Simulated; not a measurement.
# Zone-centre vibrations of CuCl

CuCl in the cubic space group F4̄3m, a = 5.202 Å. The modes were computed with LDA by linear response (a plane-wave cutoff of 420 eV and 8 × 8 × 8 k-points), at the computed lattice constants. Each line is drawn with a width of 10 cm⁻¹, chosen for the plot; the lines are those of transverse modes, and the longitudinal ones of polar modes lie higher.

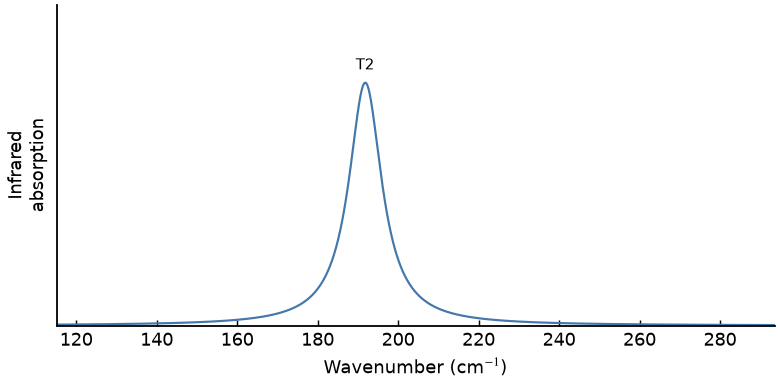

With two atoms in the primitive cell there are 3 optical modes. The two transverse ones lie at 191.8 cm⁻¹; the longitudinal one is lifted by its electric field. The vibrations raise the dielectric constant from 5.60 (electrons alone) to 7.26. By the Lyddane–Sachs–Teller relation the longitudinal partner of the single infrared mode then lies at 219 cm⁻¹.

The run (DFPT phonons, LDA, CuCl, 2 atoms, k-mesh 8×8×8, cutoff 420 eV) took 17 s on 4 threads of Intel Xeon Platinum 8488C (Sapphire Rapids), shared host.
